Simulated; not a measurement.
# BH (triplet): one geometry, many settings

Aim: run BH (triplet) at one geometry under a spread of methods and options, and see what each costs and gives.

The runs use an electronic-structure code, Gaussian basis; the settings change from run to run.

22 further runs of the same task are left out: 4 for a known fault of the program, 3 that didn't finish, 15 set aside as unsound or not needed.

## 1. The system

The geometry is a PBE0/def2-TZVP stationary point (not a proven minimum).

2 atoms, charge 0, spin multiplicity 3.

Atoms are counted from 1 here; the program's logs count them from 0.

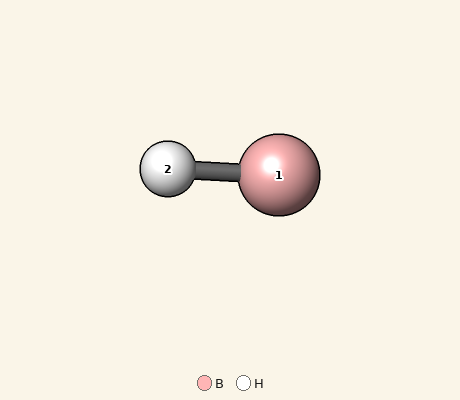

The structure; boron pink, hydrogen white; atoms are numbered from 1 in the order of the file.

## 2. CASSCF(2,9)/aug-cc-pVDZ

in.yaml

```yaml
crystal:
  periodic: [false, false, false]
  atoms:
    - {symbol: B, position_ang: [0.000000, 0.000000, 0.000000]}
    - {symbol: H, position_ang: [0.000000, 0.000000, 1.194000]}
basis:
  gaussian: {orbitals: aug-cc-pVDZ}
magnetization: {spin_polarized: false, initial_magnetization: 2}
correlation: {active_space: {window: {electrons: 2, orbitals: 9}, states: [{multiplicity: 3, weights: [0.5, 0.5, 0.5, 1]}]}}
accuracy: high
output: {forces: true}
```

On the command line:

```bash
> dft run in.yaml --threads 1 --pin off --events-out ev --progress --plain --max-ram 2393MiB
```

What it wrote:

```text
Functional definition: HF
  name "HF"
  cite "Fock, Z. Phys. 61, 126 (1930) doi:10.1007/BF01340294"
  parent pbe
  exchange = exact_x
  correlation = 0
532 factors; integrals over basis functions are off by at most 3.3e-9 eV
mean field evaluation 1: about -681.9276 eV, gradient 7.3e0 eV
mean field evaluation 2: about -681.9279 eV, gradient 7.3e0 eV
mean field evaluation 4: about -683.2606 eV, gradient 1.4e0 eV
mean field evaluation 8: about -683.3102 eV, gradient 1.2e-3 eV
mean field evaluation 16: about -683.3097 eV, gradient 1.0e0 eV
mean field evaluation 32: about -683.3102 eV, gradient 4.1e-7 eV
mean field -683.31020202 eV, -25.1111867598 hartree, gradient 1.1e-8 eV, S^2 2.000000; 3 other end points of the search recorded, 0 dependent functions left out
reference -683.31020202 eV, -25.1111867598 hartree; 4, 2 occupied and 28, 30 virtual orbitals, 532 factors
state -683.32674644 eV, -25.1117947560 hartree
state -683.32674644 eV, -25.1117947560 hartree
state -679.19353678 eV, -24.9599021029 hartree
state -678.26774007 eV, -24.9258797011 hartree
the calculation of the forces begins
Total energy: -680.47650196 eV, -25.0070502034 hartree
Atom 0 at     0.000000     0.000000     0.000000 Å, force    -0.000000    -0.000000     0.179913 eV/Å
Atom 1 at     0.000000     0.000000     1.194000 Å, force     0.000000     0.000000    -0.179913 eV/Å
Dipole moment:     0.000000     0.000000    -0.146584 e Å
```

Wall time 2.5 s (1 thread of Intel Xeon Platinum 8259CL at 2.50GHz, shared host).

From the report: 81 determinants; active occupations (of the averaged states) 0.79, 0.40, 0.40, 0.40, 0.00, 0.00, 0.00, 0.00, 0.00.

## 3. NEVPT4(SD)(2,4)/6-31G

in.yaml

```yaml
crystal:
  periodic: [false, false, false]
  atoms:
    - {symbol: B, position_ang: [0.000000, 0.000000, 0.000000]}
    - {symbol: H, position_ang: [0.000000, 0.000000, 1.194000]}
basis:
  gaussian: {orbitals: 6-31G}
magnetization: {spin_polarized: false, initial_magnetization: 2}
correlation: {method: fic_nevpt4_sd, electrons: outside_noble_gas, active_space: {window: {electrons: 2, orbitals: 4}}}
```

Same command.

What it wrote:

```text
Functional definition: HF
  name "HF"
  cite "Fock, Z. Phys. 61, 126 (1930) doi:10.1007/BF01340294"
  parent pbe
  exchange = exact_x
  correlation = 0
158 factors; integrals over basis functions are off by at most 2.7e-4 eV
mean field evaluation 1: about -681.9433 eV, gradient 7.5e0 eV
mean field evaluation 2: about -681.9429 eV, gradient 7.5e0 eV
mean field evaluation 4: about -683.0137 eV, gradient 9.3e-1 eV
mean field evaluation 8: about -683.0308 eV, gradient 4.1e-4 eV
mean field evaluation 16: about -683.0308 eV, gradient 1.1e-4 eV
mean field -683.03075127 eV, -25.1009171343 hartree, gradient 2.4e-6 eV, S^2 2.000000; 2 other end points of the search recorded, 0 dependent functions left out
reference -683.03075127 eV, -25.1009171343 hartree; 4, 2 occupied and 7, 9 virtual orbitals, 158 factors
state -683.09066774 eV, -25.1031190240 hartree
state -683.09066774 eV, -25.1031190240 hartree; corrected -683.90098597 eV, -25.1328976697 hartree
Total energy: -683.90098597 eV, -25.1328976697 hartree
```

Wall time 0.45 s (1 thread of Intel Xeon Platinum 8259CL at 2.50GHz, shared host).

From the report: 8 determinants; active occupations 1.00, 1.00, 0.00, 0.00.

## 4. CCSDT on ROHF/def2-SVP

in.yaml

```yaml
crystal:
  periodic: [false, false, false]
  atoms:
    - {symbol: B, position_ang: [0.000000, 0.000000, 0.000000]}
    - {symbol: H, position_ang: [0.000000, 0.000000, 1.194000]}
basis:
  gaussian: {orbitals: def2-SVP}
magnetization: {spin_polarized: false, initial_magnetization: 2}
correlation: {method: ccsdt, electrons: outside_noble_gas}
scf: {lower_state_search: off}
output: {forces: true}
```

Launched as before.

What it wrote, cut to the lines that bear on the results:

```text
Functional definition: HF
  name "HF"
  cite "Fock, Z. Phys. 61, 126 (1930) doi:10.1007/BF01340294"
  parent pbe
[...]
310 factors; integrals over basis functions are off by at most 1.9e-7 eV
[...]
mean field -682.67992715 eV, -25.0880245858 hartree, gradient 1.4e-6 eV, S^2 2.000000; 0 other end points of the search recorded, 0 dependent functions left out
1 core orbitals not correlated: weight in the atoms' cores, before any rotation towards them, 1.000 or more for the frozen orbitals, at most 0.000 for the correlated occupied ones
reference -682.67992715 eV, -25.0880245858 hartree; 3, 1 occupied and 15, 17 virtual orbitals, 310 factors
second order -1.08449930 eV of doubles, -0.02000331 eV of singles
cycle   1  -1.35699196 eV  change   -2.5e-1 eV  update   3.9e-2
[...]
cycle  12  -1.50198944 eV  change   -5.0e-8 eV  update   1.8e-7
[...]
Total energy: -684.18191660 eV, -25.1432216798 hartree
Atom 0 at     0.000000     0.000000     0.000000 Å, force     0.000000     0.000000    -0.319613 eV/Å
Atom 1 at     0.000000     0.000000     1.194000 Å, force    -0.000000    -0.000000     0.319613 eV/Å
Dipole moment:     0.000000     0.000000     0.045498 e Å
Checks for a lower state left out: starts, cluster_reference, orbital_swaps, neighbouring_geometries, increment
```

Wall time 1.4 s (1 thread of Intel Xeon Platinum 8259CL at 2.50GHz, shared host).

From the report: correlation -1.5020 eV; T1 0.020; largest double amplitude 0.06.

## 5. HF/cc-pVTZ

in.yaml

```yaml
crystal:
  periodic: [false, false, false]
  atoms:
    - {symbol: B, position_ang: [0.000000, 0.000000, 0.000000]}
    - {symbol: H, position_ang: [0.000000, 0.000000, 1.194000]}
basis:
  gaussian: {orbitals: cc-pVTZ}
magnetization: {spin_polarized: true, initial_magnetization: 2}
hamiltonian: {xc: hf}
scf: {lower_state_search: off}
output: {orbitals: {seedname: orbitals}}
```

Same command.

What it wrote:

```text
Functional definition: HF
  name "HF"
  cite "Fock, Z. Phys. 61, 126 (1930) doi:10.1007/BF01340294"
  parent pbe
  exchange = exact_x
  correlation = 0
these checks for a lower state are left out or cut short: stability, starts, cluster_reference, orbital_swaps, neighbouring_geometries, increment
313 factors; their error is unknown
mean field evaluation 1: about -682.4501 eV, gradient 7.2e0 eV
mean field evaluation 2: about -683.1641 eV, gradient 3.3e0 eV
mean field evaluation 4: about -683.4348 eV, gradient 5.9e-1 eV
mean field evaluation 8: about -683.4578 eV, gradient 1.4e-1 eV
mean field -683.45793965 eV, -25.1166160176 hartree, gradient 1.7e-6 eV, S^2 2.002612; 0 other end points of the search recorded, 0 dependent functions left out
reference -683.45793965 eV, -25.1166160176 hartree; 4, 2 occupied and 40, 42 virtual orbitals, 313 factors
Total energy: -683.45793965 eV, -25.1166160176 hartree
Checks for a lower state left out: stability, starts, cluster_reference, orbital_swaps, neighbouring_geometries, increment
```

It took 0.12 s on 1 thread of Intel Xeon Platinum 8259CL at 2.50GHz, shared host.

From the report: ⟨S²⟩ of the determinant 2.003 (pure triplet: 2.00).

## 6. BCCD(T) on UHF/def2-SVPD

in.yaml

```yaml
crystal:
  periodic: [false, false, false]
  atoms:
    - {symbol: B, position_ang: [0.000000, 0.000000, 0.000000]}
    - {symbol: H, position_ang: [0.000000, 0.000000, 1.194000]}
basis:
  gaussian: {orbitals: def2-SVPD}
magnetization: {spin_polarized: true, initial_magnetization: 2}
correlation: {method: bccd_t, electrons: outside_noble_gas}
accuracy: high
scf: {lower_state_search: light}
```

Same command.

What it wrote, cut to the lines that bear on the results:

```text
Functional definition: HF
  name "HF"
  cite "Fock, Z. Phys. 61, 126 (1930) doi:10.1007/BF01340294"
  parent pbe
[...]
496 factors; integrals over basis functions are off by at most 2.6e-9 eV
[...]
mean field -682.72377047 eV, -25.0896357982 hartree, gradient 2.0e-8 eV, S^2 2.002333; 2 other end points of the search recorded, 0 dependent functions left out
1 core orbitals not correlated: weight in the atoms' cores, before any rotation towards them, 1.000 or more for the frozen orbitals, at most 0.000 for the correlated occupied ones
reference -682.72377047 eV, -25.0896357982 hartree; 3, 1 occupied and 24, 26 virtual orbitals, 496 factors
second order -1.13203460 eV of doubles, -0.00000000 eV of singles
cycle   1  -1.39645502 eV  change   -2.6e-1 eV  update   3.9e-2
[...]
cycle  21  -1.51759478 eV  change  -1.5e-10 eV  update  3.4e-10
perturbative correction -0.02634917 eV, -0.0009683143 hartree
Total energy: -684.26771443 eV, -25.1463746918 hartree
```

Wall time 0.87 s (1 thread of Intel Xeon Platinum 8259CL at 2.50GHz, shared host).

From the report: ⟨S²⟩ of the determinant 2.002 (pure triplet: 2.00); correlation -1.5439 eV; largest double amplitude 0.05.

## 7. MP2 on ROHF/def2-SVP

in.yaml

```yaml
crystal:
  periodic: [false, false, false]
  atoms:
    - {symbol: B, position_ang: [0.000000, 0.000000, 0.000000]}
    - {symbol: H, position_ang: [0.000000, 0.000000, 1.194000]}
basis:
  gaussian: {orbitals: def2-SVP}
magnetization: {spin_polarized: false, initial_magnetization: 2}
correlation: {method: mp2, electrons: outside_noble_gas}
```

Same command.

What it wrote:

```text
Functional definition: HF
  name "HF"
  cite "Fock, Z. Phys. 61, 126 (1930) doi:10.1007/BF01340294"
  parent pbe
  exchange = exact_x
  correlation = 0
197 factors; integrals over basis functions are off by at most 1.2e-3 eV
mean field evaluation 1: about -681.5073 eV, gradient 7.6e0 eV
mean field evaluation 2: about -681.5074 eV, gradient 7.6e0 eV
mean field evaluation 4: about -682.6589 eV, gradient 1.0e0 eV
mean field evaluation 8: about -682.6799 eV, gradient 3.3e-4 eV
mean field evaluation 16: about -682.6799 eV, gradient 3.6e-6 eV
mean field -682.67991569 eV, -25.0880241645 hartree, gradient 1.4e-6 eV, S^2 2.000000; 2 other end points of the search recorded, 0 dependent functions left out
1 core orbitals not correlated: weight in the atoms' cores, before any rotation towards them, 1.000 or more for the frozen orbitals, at most 0.000 for the correlated occupied ones
reference -682.67991569 eV, -25.0880241645 hartree; 3, 1 occupied and 15, 17 virtual orbitals, 197 factors
second order -1.08449908 eV of doubles, -0.02000261 eV of singles
Total energy: -683.78441738 eV, -25.1286138531 hartree
```

Run time: 0.12 s. Hardware: 1 thread of Intel Xeon Platinum 8259CL at 2.50GHz, shared host.

## 8. NEVPT2(2,6)/def2-mTZVP

in.yaml

```yaml
crystal:
  periodic: [false, false, false]
  atoms:
    - {symbol: B, position_ang: [0.000000, 0.000000, 0.000000]}
    - {symbol: H, position_ang: [0.000000, 0.000000, 1.194000]}
basis:
  gaussian: {orbitals: def2-mTZVP}
magnetization: {spin_polarized: false, initial_magnetization: 2}
correlation: {method: sc_nevpt2, electrons: outside_noble_gas, active_space: {window: {electrons: 2, orbitals: 6}}}
scf: {lower_state_search: off}
```

Same command.

What it wrote, cut to the lines that bear on the results:

```text
Functional definition: HF
  name "HF"
  cite "Fock, Z. Phys. 61, 126 (1930) doi:10.1007/BF01340294"
  parent pbe
[...]
210 factors; integrals over basis functions are off by at most 1.1e-3 eV
[...]
mean field -683.36433768 eV, -25.1131762087 hartree, gradient 7.8e-6 eV, S^2 2.000000; 0 other end points of the search recorded, 0 dependent functions left out
reference -683.36433768 eV, -25.1131762087 hartree; 4, 2 occupied and 18, 20 virtual orbitals, 210 factors
state -683.48136920 eV, -25.1174770378 hartree
state -683.48136920 eV, -25.1174770378 hartree; corrected -684.31128912 eV, -25.1479760323 hartree
Total energy: -684.31128912 eV, -25.1479760323 hartree
Checks for a lower state left out: stability, starts, cluster_reference, orbital_swaps, neighbouring_geometries, increment
```

It took 0.33 s on 1 thread of Intel Xeon Platinum 8259CL at 2.50GHz, shared host.

From the report: 18 determinants; active occupations 1.00, 1.00, 0.00, 0.00, 0.00, 0.00.

## 9. CASCI(4,3)/aug-cc-pVDZ

in.yaml

```yaml
crystal:
  periodic: [false, false, false]
  atoms:
    - {symbol: B, position_ang: [0.000000, 0.000000, 0.000000]}
    - {symbol: H, position_ang: [0.000000, 0.000000, 1.194000]}
basis:
  gaussian: {orbitals: aug-cc-pVDZ}
magnetization: {spin_polarized: false, initial_magnetization: 2}
correlation: {active_space: {window: {electrons: 4, orbitals: 3}, fixed_orbitals: true}}
scf: {lower_state_search: full}
```

The command is unchanged.

What it wrote:

```text
Functional definition: HF
  name "HF"
  cite "Fock, Z. Phys. 61, 126 (1930) doi:10.1007/BF01340294"
  parent pbe
  exchange = exact_x
  correlation = 0
315 factors; integrals over basis functions are off by at most 3.4e-4 eV
mean field evaluation 1: about -681.9282 eV, gradient 7.3e0 eV
mean field evaluation 2: about -681.9284 eV, gradient 7.3e0 eV
mean field evaluation 4: about -683.2601 eV, gradient 1.4e0 eV
mean field evaluation 8: about -683.3102 eV, gradient 1.3e-3 eV
mean field evaluation 16: about -683.3102 eV, gradient 1.7e-2 eV
mean field evaluation 32: about -683.2534 eV, gradient 2.8e0 eV
mean field evaluation 64: about -683.3102 eV, gradient 9.4e-5 eV
mean field -683.31020156 eV, -25.1111867430 hartree, gradient 2.0e-6 eV, S^2 2.000000; 7 other end points of the search recorded, 0 dependent functions left out
reference -683.31020156 eV, -25.1111867430 hartree; 4, 2 occupied and 28, 30 virtual orbitals, 315 factors
state -683.31020156 eV, -25.1111867430 hartree
Total energy: -683.31020156 eV, -25.1111867430 hartree
```

Wall time 0.24 s (1 thread of Intel Xeon Platinum 8259CL at 2.50GHz, shared host).

From the report: 4 determinants; active occupations 2.00, 1.00, 1.00. With so small a space the active step adds no correlation: the energy is the mean field's.

## 10. CCSDT(Q)/B on UHF/6-31G

in.yaml

```yaml
crystal:
  periodic: [false, false, false]
  atoms:
    - {symbol: B, position_ang: [0.000000, 0.000000, 0.000000]}
    - {symbol: H, position_ang: [0.000000, 0.000000, 1.194000]}
basis:
  gaussian: {orbitals: 6-31G, fitting: {mean_field: def2-universal-jkfit}}
magnetization: {spin_polarized: true, initial_magnetization: 2}
hamiltonian: {pseudopotentials: {relativity: scalar}}
correlation: {method: ccsdt_q_b, electrons: outside_noble_gas}
accuracy: high
scf: {lower_state_search: light}
output: {forces: true}
```

The command is unchanged.

What it wrote, cut to the lines that bear on the results:

```text
Functional definition: HF
  name "HF"
  cite "Fock, Z. Phys. 61, 126 (1930) doi:10.1007/BF01340294"
  parent pbe
[...]
93 factors; integrals over basis functions are off by at most 5.2e-2 eV
[...]
mean field -683.21250140 eV, -25.1075963283 hartree, gradient 6.4e-9 eV, S^2 2.000594; 2 other end points of the search recorded, 0 dependent functions left out
1 core orbitals not correlated: weight in the atoms' cores, before any rotation towards them, 1.000 or more for the frozen orbitals, at most 0.000 for the correlated occupied ones
reference -683.21250140 eV, -25.1075963283 hartree; 3, 1 occupied and 7, 9 virtual orbitals, 93 factors
second order -0.60545868 eV of doubles, -0.00000000 eV of singles
cycle   1  -0.78309368 eV  change   -1.8e-1 eV  update   3.6e-2
[...]
cycle  18  -0.90420259 eV  change  -1.6e-10 eV  update  8.1e-11
perturbative correction -0.00010150 eV, -0.0000037299 hartree
[...]
Total energy: -684.11680548 eV, -25.1408288904 hartree
Relativity: scalar
Atom 0 at     0.000000     0.000000     0.000000 Å, force     0.000000     0.000000    -0.311275 eV/Å
Atom 1 at     0.000000     0.000000     1.194000 Å, force    -0.000000    -0.000000     0.311275 eV/Å
Dipole moment:     0.000000     0.000000     0.025572 e Å
```

It took 2 s on 1 thread of Intel Xeon Platinum 8259CL at 2.50GHz, shared host.

From the report: ⟨S²⟩ of the determinant 2.001 (pure triplet: 2.00); correlation -0.9043 eV; T1 0.012; largest double amplitude 0.06.

## 11. All runs side by side

| level | correlated | functions | energy (eV) | time |
| --- | --- | --- | --- | --- |
| CASSCF(2,9)/aug-cc-pVDZ (mean of several states) |  | 32 | -680.4765 | 2.5 s |
| NEVPT4(SD)(2,4)/6-31G | outside noble gas | 11 | -683.9010 | 0.45 s |
| CCSDT on ROHF/def2-SVP | outside noble gas | 19 | -684.1819 | 1.4 s |
| HF/cc-pVTZ |  | 44 | -683.4579 | 0.12 s |
| BCCD(T) on UHF/def2-SVPD | outside noble gas | 28 | -684.2677 | 0.87 s |
| MP2 on ROHF/def2-SVP | outside noble gas | 19 | -683.7844 | 0.12 s |
| NEVPT2(2,6)/def2-mTZVP | outside noble gas | 22 | -684.3113 | 0.33 s |
| CASCI(4,3)/aug-cc-pVDZ |  | 32 | -683.3102 | 0.24 s |
| CCSDT(Q)/B on UHF/6-31G (relativity set) | outside noble gas | 11 | -684.1168 | 2 s |

## 12. Outcome

| quantity | value |
| --- | --- |
| runs | 9 |
| quickest | HF/cc-pVTZ, 0.12 s |
| slowest | CASSCF(2,9)/aug-cc-pVDZ (mean of several states), 2.5 s |

What this shows: Total energies in different bases, with other cores or another treatment of relativity can't be set against each other. CASSCF(2,9)/aug-cc-pVDZ (mean of several states) took 21 times as long as HF/cc-pVTZ; the jobs differ in more than the method.
